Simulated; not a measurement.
## BC6: geometry relaxation (part 1 of 3)

- system: BC6 (slab, 7 atoms in the cell)
- method: DFT PBE+D3(BJ), scalar-relativistic, plane waves, PAW, spin-polarised

The structure derives from a Materials Project entry. The input holds or restrains some coordinates. Forces given for the steps count only the free coordinates. It belongs to a series of runs on one base structure; here: B put at a bridge C-C site.

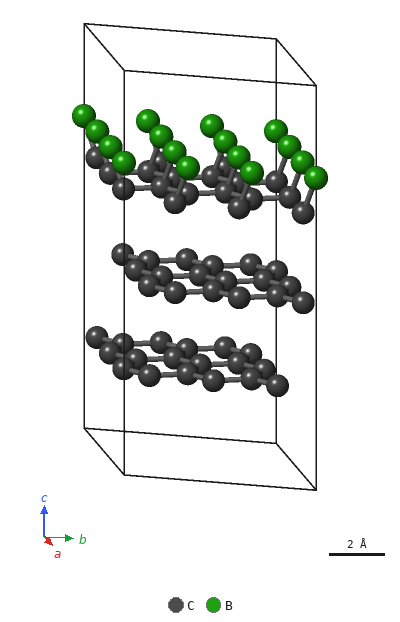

**Figure 1.** The starting structure (ball-and-stick view of the 3 × 3 repeat of the cell, with the vacuum cut short, seen slightly off an axis). An atom can appear more than once, as a periodic image.

### Input
```yaml
crystal:
  lattice:
    - [2.4649373942, 0.0, 0.0]
    - [1.2324826688, 2.1346903355, 0.0]
    - [0.0, 0.0, 25.748660793]
  atoms:
    - { symbol: C, position: [0.1656238015, 0.1656238015, 0.3301142559] }
    - { symbol: C, position: [0.4989565371, 0.4989565371, 0.3301441472] }
    - { symbol: C, position: [0.4979139708, 0.4979139708, 0.4611480831] }
    - { symbol: C, position: [0.8312467065, 0.8312467065, 0.4611779744] }
    - { symbol: C, position: [0.8302041402, 0.8302041402, 0.5921819102] }
    - { symbol: C, position: [0.1635368758, 0.1635368758, 0.5922118015] }
    - { symbol: B, position: [0.996870508, -0.003129492, 0.6481370401], spin: 1.0 }
basis:
  ecutwfc: 420
kpoints:
  mp_grid: { grid: [12, 12, 1] }
hamiltonian:
  xc: pbe
  dispersion: d3bj
scf:
  occupations: { method: gaussian, width: 0.05 }
output:
  forces: true
  eigenvalues: true
  populations: true
  write_density: true
  write_potential: true
  elf: true
  volumetric_format: npy
magnetization:
  spin_polarized: true
relax:
  adjacent_minimum: "off"
  f_tol: 0.03
  max_steps: 70
  constraints: [{ sites: [0, 1] }]
efield:
  axis: 3
  dipole_correction: true
  ramp_width: 0.04
```

Run on 1 thread of Intel Xeon (Sapphire Rapids), 32 GiB of memory available, shared host.

Launch command:
```bash
dft run input.yaml --threads 1 --pin off --max-ram 2560MiB --backend cpu --events-out ev --progress --plain --runs-dir out
```

### What the program printed
```
Engine: dft, x86_64-unknown-linux-gnu
Pseudopotentials: kind: paw
Pseudopotential: C, paw, valence charge 4, recommended cutoff 420 eV (normal), C.paw
Pseudopotential: B, paw, valence charge 3, recommended cutoff 420 eV (normal), B.paw
Functional definition: PBE
  parameter kappa = 0.804
  parameter beta = 0.06672455060314922
  exchange = pbe_x(kappa = kappa, mu = beta*pi^2/3)
  correlation = pbe_c(beta = beta)
Crystal: 7 atoms, lattice volume = 135.486 Å³
Basis set: ecut = 420 eV, 2553 PW (Γ), exchange–correlation on 36×36×360 points (8 copies of the dense FFT grid, shifted against one another)
Bands: 21, of which v1, the nominal top of the filled ones, is band 14 counted from 1 (13 counted from 0)
Symmetry: 2 space group operations
k-points: 43 of 144 (time reversal used)
Non-local potential: C, projectors of the file, l = 0: 2, l = 1: 2, l = 2: 1
Non-local potential: B, projectors of the file, l = 0: 2, l = 1: 2, l = 2: 1
PAW form: soft (Blöchl's): semilocal exchange-correlation on the pseudo side does not see the compensation charge
PAW one-centre angular grid: C, 110 points (default); XC on 64 Gauss nodes
PAW one-centre angular grid: B, 110 points (default); XC on 64 Gauss nodes
Starting moments: Σ|m| = 1 μB on 1 of 7 sites
Initial wavefunctions: pseudopotential atomic-orbital guess
Functional: x = pbe(κ = 0.804, μ = 0.2195149727645171), c = pbe(β = 0.06672455060314922)
SCF iter   1: F=—  HF=-1661.107323 eV  |F-HF|=—  |Δ(HF+E_count)|=         —  Δρ=4.29e-2 (↑4.29e-2 ↓4.18e-2)  dr2=9.70e0  dr2_m=6.82e-2  M=0.450 μB ∫|m|=0.451 μB  β_m=0.30  ethr=3.10e-3  p=0.000 e·Å  D=4.84e-9 V/Å  ΔV_dip=-0.00 eV  dr2_dipole=1.90e-1  V_vac-E_F(+/−)=7.62/7.62 eV  ⟨swp⟩=9.6  Hψ=12398  notcnv=0  defer=4
efield: sawtooth ramp at fractional position 0.9691 (placed from the atoms, in the widest stretch of the axis that holds none; the zero of the levels goes with the place), width 0.0400; the density the first Hamiltonian is built on has a dipole p = 0.000 e·Å; the dipole correction subtracts the counter field D = 4.84e-9 V/Å, which shifts the + side's vacuum level by -0.00 eV against the − side's; the planar-averaged density in the ramp window peaks in size at 1.9e-8 e/Å³
preconditioner: auto → none  [insulator: Δε(μ)=0.077 eV  Ē_g=15.801 eV  σ=0.050 eV  W_gap=0.73  n_scr=16 (ndim 8)  ℏωp=16.6 eV  f_vac=0.531  D(μ)=0.54/eV (n_scr^D=6)  ε∞_Penn≈2.1]
SCF iter   2: F=—  HF=-1660.139122 eV  |F-HF|=—  |Δ(HF+E_count)|=   9.68e-1  Δρ=3.34e-2 (↑2.87e-2 ↓3.34e-2)  dr2=5.79e1  dr2_m=4.50e-2  M=0.338 μB ∫|m|=0.356 μB  β_m=0.30  ethr=3.10e-3  p=0.160 e·Å  D=2.14e-1 V/Å  ΔV_dip=-5.51 eV  dr2_dipole=3.07e1  V_vac-E_F(+/−)=3.54/9.05 eV  ⟨swp⟩=4.1  Hψ=4720  notcnv=0  defer=227  κ⁻¹=1.0e0(r=1)
preconditioner: auto → LDOS  [metal: Δε(μ)=0.031 eV  Ē_g=14.408 eV  σ=0.050 eV  W_gap=0.33  n_scr=16 (ndim 8)  ℏωp=16.6 eV  f_vac=0.536  D(μ)=2.70/eV (n_scr^D=14)]
spin=Collinear: LDOS preconditioning applied to the charge; magnetization (m = ρ↑ − ρ↓) channel mixes plain (no charge-response kernel on spin).
SCF iter   3: F=—  HF=-1659.054055 eV  |F-HF|=—  |Δ(HF+E_count)|=    1.09e0  Δρ=2.60e-2 (↑2.60e-2 ↓2.55e-2)  dr2=3.47e0  dr2_m=2.94e-2  M=0.283 μB ∫|m|=0.285 μB  β_m=0.30  ethr=3.10e-3  p=0.014 e·Å  D=1.87e-2 V/Å  ΔV_dip=-0.48 eV  dr2_dipole=7.85e-3  V_vac-E_F(+/−)=6.78/7.26 eV  ⟨swp⟩=3.5  Hψ=4021  notcnv=0  defer=215  κ⁻¹=3.3e-3(r=2)
SCF iter   4: F=—  HF=-1657.964799 eV  |F-HF|=—  |Δ(HF+E_count)|=    1.09e0  Δρ=6.38e-3 (↑5.96e-3 ↓6.38e-3)  dr2=3.68e-1  dr2_m=2.24e-2  M=0.212 μB ∫|m|=0.213 μB  β_m=0.30  ethr=3.10e-3  p=0.008 e·Å  D=1.02e-2 V/Å  ΔV_dip=-0.26 eV  dr2_dipole=1.86e-1  V_vac-E_F(+/−)=5.57/5.84 eV  ⟨swp⟩=3.2  Hψ=4404  notcnv=0  defer=220  κ⁻¹=7.9e-5(r=3)
SCF iter   5: F=—  HF=-1657.968985 eV  |F-HF|=—  |Δ(HF+E_count)|=   4.19e-3  Δρ=4.28e-3 (↑4.27e-3 ↓4.28e-3)  dr2=6.04e-2  dr2_m=1.53e-2  M=0.170 μB ∫|m|=0.172 μB  β_m=0.30  ethr=1.36e-3  p=-0.024 e·Å  D=-3.26e-2 V/Å  ΔV_dip=0.84 eV  dr2_dipole=1.96e-2  V_vac-E_F(+/−)=5.84/5.00 eV  ⟨swp⟩=2.5  Hψ=2791  notcnv=0  defer=219  κ⁻¹=7.4e-5(r=4)
SCF iter   6: F=—  HF=-1657.983668 eV  |F-HF|=—  |Δ(HF+E_count)|=   1.47e-2  Δρ=3.25e-3 (↑3.25e-3 ↓3.12e-3)  dr2=2.11e-2  dr2_m=8.97e-3  M=0.158 μB ∫|m|=0.159 μB  β_m=0.30  ethr=2.24e-4  p=-0.039 e·Å  D=-5.23e-2 V/Å  ΔV_dip=1.35 eV  dr2_dipole=2.64e-3  V_vac-E_F(+/−)=5.88/4.54 eV  ⟨swp⟩=2.9  Hψ=2639  notcnv=0  defer=220  κ⁻¹=1.3e-5(r=5)
SCF iter   7: F=—  HF=-1657.996947 eV  |F-HF|=—  |Δ(HF+E_count)|=   1.33e-2  Δρ=2.57e-3 (↑2.57e-3 ↓2.08e-3)  dr2=1.57e-2  dr2_m=5.89e-3  M=0.138 μB ∫|m|=0.140 μB  β_m=0.30  ethr=7.81e-5  p=-0.049 e·Å  D=-6.60e-2 V/Å  ΔV_dip=1.70 eV  dr2_dipole=7.79e-3  V_vac-E_F(+/−)=5.83/4.13 eV  ⟨swp⟩=3.1  Hψ=3114  notcnv=0  defer=214  κ⁻¹=5.2e-6(r=6)
SCF iter   8: F=—  HF=-1658.001121 eV  |F-HF|=—  |Δ(HF+E_count)|=   4.17e-3  Δρ=1.92e-3 (↑1.92e-3 ↓1.63e-3)  dr2=1.06e-2  dr2_m=3.67e-3  M=0.128 μB ∫|m|=0.129 μB  β_m=0.62  ethr=5.83e-5  p=-0.048 e·Å  D=-6.35e-2 V/Å  ΔV_dip=1.63 eV  dr2_dipole=5.35e-3  V_vac-E_F(+/−)=5.81/4.17 eV  ⟨swp⟩=1.5  Hψ=2308  notcnv=0  defer=214
Mixer restart at iter 8: flushing history
spin-set hold released at iteration 8 (site moments contracting): the magnetisation degrees of freedom join the quasi-Newton model from the next iteration; the mixer history was flushed
SCF iter   9: F=—  HF=-1658.006544 eV  |F-HF|=—  |Δ(HF+E_count)|=   5.42e-3  Δρ=1.38e-3 (↑1.05e-3 ↓1.38e-3)  dr2=1.94e-2  dr2_m=1.59e-3  M=0.100 μB ∫|m|=0.100 μB  β_m=0.31  ethr=3.92e-5  p=-0.042 e·Å  D=-5.61e-2 V/Å  ΔV_dip=1.44 eV  dr2_dipole=1.02e-2  V_vac-E_F(+/−)=5.78/4.33 eV  ⟨swp⟩=2.2  Hψ=1804  notcnv=0  defer=214
density mixer auto → msr1: a metal under ldos (density of states about μ 0.45 of a free-electron gas's, 16 screened modes)
SCF iter  10: F=—  HF=-1658.006384 eV  |F-HF|=—  |Δ(HF+E_count)|=   1.60e-4  Δρ=1.13e-3 (↑1.06e-3 ↓1.13e-3)  dr2=3.68e-4  dr2_m=1.44e-3  M=0.096 μB ∫|m|=0.096 μB  β_m=0.31  ethr=3.92e-5  p=-0.044 e·Å  D=-5.89e-2 V/Å  ΔV_dip=1.52 eV  dr2_dipole=1.31e-4  V_vac-E_F(+/−)=5.79/4.28 eV  ⟨swp⟩=1.3  Hψ=1898  notcnv=0  defer=215
SCF iter  11: F=—  HF=-1658.009208 eV  |F-HF|=—  |Δ(HF+E_count)|=   2.82e-3  Δρ=6.28e-4 (↑5.34e-4 ↓6.28e-4)  dr2=3.04e-3  dr2_m=3.71e-4  M=0.071 μB ∫|m|=0.071 μB  β_m=0.65  ethr=1.36e-6  p=-0.043 e·Å  D=-5.77e-2 V/Å  ΔV_dip=1.49 eV  dr2_dipole=1.45e-3  V_vac-E_F(+/−)=5.77/4.28 eV  ⟨swp⟩=2.7  Hψ=3569  notcnv=0  defer=217
SCF iter  12: F=—  HF=-1658.010220 eV  |F-HF|=—  |Δ(HF+E_count)|=   1.01e-3  Δρ=3.29e-4 (↑1.62e-4 ↓3.29e-4)  dr2=1.23e-3  dr2_m=6.02e-5  M=0.036 μB ∫|m|=0.036 μB  β_m=0.75  ethr=1.36e-6  p=-0.043 e·Å  D=-5.78e-2 V/Å  ΔV_dip=1.49 eV  dr2_dipole=6.09e-4  V_vac-E_F(+/−)=5.76/4.27 eV  ⟨swp⟩=2.7  Hψ=3084  notcnv=0  defer=215
SCF iter  13: F=—  HF=-1658.010336 eV  |F-HF|=—  |Δ(HF+E_count)|=   1.16e-4  Δρ=2.06e-4 (↑1.49e-4 ↓2.06e-4)  dr2=1.05e-4  dr2_m=2.86e-5  M=0.023 μB ∫|m|=0.023 μB  β_m=0.82  ethr=1.36e-6  p=-0.044 e·Å  D=-5.85e-2 V/Å  ΔV_dip=1.51 eV  dr2_dipole=2.81e-5  V_vac-E_F(+/−)=5.77/4.26 eV  ⟨swp⟩=2.7  Hψ=2554  notcnv=0  defer=215
SCF iter  14: F=—  HF=-1658.010425 eV  |F-HF|=—  |Δ(HF+E_count)|=   8.88e-5  Δρ=1.08e-4 (↑8.04e-5 ↓1.08e-4)  dr2=1.22e-4  dr2_m=6.98e-6  M=0.008 μB ∫|m|=0.008 μB  β_m=0.80  ethr=3.90e-7  p=-0.044 e·Å  D=-5.85e-2 V/Å  ΔV_dip=1.51 eV  dr2_dipole=5.18e-5  V_vac-E_F(+/−)=5.77/4.26 eV  ⟨swp⟩=2.1  Hψ=2881  notcnv=0  defer=215
SCF iter  15: F=—  HF=-1658.010442 eV  |F-HF|=—  |Δ(HF+E_count)|=   1.74e-5  Δρ=3.84e-5 (↑3.76e-5 ↓3.84e-5)  dr2=6.80e-5  dr2_m=1.65e-7  M=-0.000 μB ∫|m|=0.001 μB  β_m=0.76  ethr=3.90e-7  p=-0.044 e·Å  D=-5.87e-2 V/Å  ΔV_dip=1.51 eV  dr2_dipole=2.97e-5  V_vac-E_F(+/−)=5.77/4.26 eV  ⟨swp⟩=2.5  Hψ=2874  notcnv=0  defer=215
SCF iter  16: F=—  HF=-1658.010440 eV  |F-HF|=—  |Δ(HF+E_count)|=   1.58e-6  Δρ=1.83e-5 (↑1.83e-5 ↓1.37e-5)  dr2=7.90e-6  dr2_m=6.97e-8  M=0.001 μB ∫|m|=0.001 μB  β_m=0.64  ethr=8.33e-8  p=-0.044 e·Å  D=-5.87e-2 V/Å  ΔV_dip=1.51 eV  dr2_dipole=2.94e-6  V_vac-E_F(+/−)=5.77/4.26 eV  ⟨swp⟩=23.1  Hψ=19728  notcnv=0
SCF iter  17: F=—  HF=-1658.010440 eV  |F-HF|=—  |Δ(HF+E_count)|=   3.13e-7  Δρ=7.40e-6 (↑7.12e-6 ↓7.40e-6)  dr2=2.20e-7  dr2_m=5.67e-8  M=0.001 μB ∫|m|=0.001 μB  β_m=0.65  ethr=2.93e-8  p=-0.044 e·Å  D=-5.86e-2 V/Å  ΔV_dip=1.51 eV  dr2_dipole=8.12e-8  V_vac-E_F(+/−)=5.77/4.26 eV  ⟨swp⟩=13.4  Hψ=13900  notcnv=0
SCF iter  18: F=—  HF=-1658.010440 eV  |F-HF|=—  |Δ(HF+E_count)|=   2.15e-7  Δρ=3.47e-6 (↑3.38e-6 ↓3.47e-6)  dr2=7.63e-8  dr2_m=1.06e-8  M=0.000 μB ∫|m|=0.000 μB  β_m=0.79  ethr=8.14e-10  p=-0.044 e·Å  D=-5.86e-2 V/Å  ΔV_dip=1.51 eV  dr2_dipole=2.00e-8  V_vac-E_F(+/−)=5.77/4.26 eV  ⟨swp⟩=12.3  Hψ=13460  notcnv=0
SCF iter  19: F=-1658.010440 eV  HF=-1658.010440 eV  |F-HF|=1.30e-8  |Δ(HF+E_count)|=   7.90e-8  Δρ=1.31e-6 (↑1.22e-6 ↓1.31e-6)  dr2=2.38e-8  dr2_m=3.72e-10  M=0.000 μB ∫|m|=0.000 μB  ethr=2.82e-10  p=-0.044 e·Å  D=-5.86e-2 V/Å  ΔV_dip=1.51 eV  dr2_dipole=5.15e-9  V_vac-E_F(+/−)=5.77/4.26 eV  ⟨swp⟩=12.6  Hψ=12693  notcnv=0
WARN: the starting moments were not kept: the SCF closed with an absolute magnetisation of 5.7e-5 μB, where they sum to 1 μB in size (1 site). That is at most 0.1 of that sum. Measured as dr2_m measures the in/out step, that magnetisation stands 6.7e-10 eV from none, at or under the dr2_threshold of 2.3e-5 eV: it is no larger than a step whose dr2_m would equal this threshold. The system may hold no moment; this SCF shows only that its start led to no more than that. To try another start: raise the starting moments (crystal.atoms[].spin, magnetization.per_species, magnetization.initial_magnetization, or on a non-collinear deck that types none of these the spinor_matrix: blocks that start its atoms; where the total moment is fixed, keep their sum and leave initial_magnetization as it is; typed ones take the place of any that the run laid by itself, positive ones on a crystal's lanthanoids without a Hubbard term where scf.initial_density.shell_occupations: [] is typed) or, if the notice of its spin-set hold's release reads "site moments contracting" or "site moments show no strong build", lengthen the hold (scf.mixing.spin_hold: { on: { confirm: 4 } }). Each may lead to a state that holds a moment. A second SCF, from the converged charge density, with the starting moments and any scf.initial_density.shell_occupations laid on it anew, would have followed, and was not run: the deck does not ask for one (magnetization.retry_lost_moments is false, the default). To let it run, set magnetization.retry_lost_moments: true and run the deck again, where that key's refused combinations let it; where memory then withholds it, that run's warning says so.
SCF 1 converged in 19 iterations: F = -1658.010440 eV  dr2 = 2.38e-8
  greatest PAW one-centre occupation: 0.673 electrons in one spin orbital (limit 2), on the C atom at site 1 (counted from 0), in its partial waves of l = 0
relax step   1: F+E_penalty+E_count = -1658.01044048 eV  Δ(F+E_penalty+E_count) = +0.000e0 eV  max|allowed force component| = 5.125e0 eV/Å  Δτ_max = 0.0000 Å  (19 SCF iters, dr2 threshold 2.25e-5 eV, accepted)
Initial density: handed on by an earlier stage of this run
Starting moments: Σ|m| = 1 μB on 1 of 7 sites; this step starts from the density that it was given
Initial wavefunctions: those handed on with the density
iter 1 solved again at ethr=8.30e-4 eV; its pass at ethr=3.10e-3 eV (dr2=2.24e-1 eV) is discarded
```

The PBE+D3(BJ) relaxation behind this (7 atoms in its input) took 11 min (wall time) on one thread of Intel Xeon Platinum 8488C (Sapphire Rapids). The machine was shared with other jobs. The program was a development build.
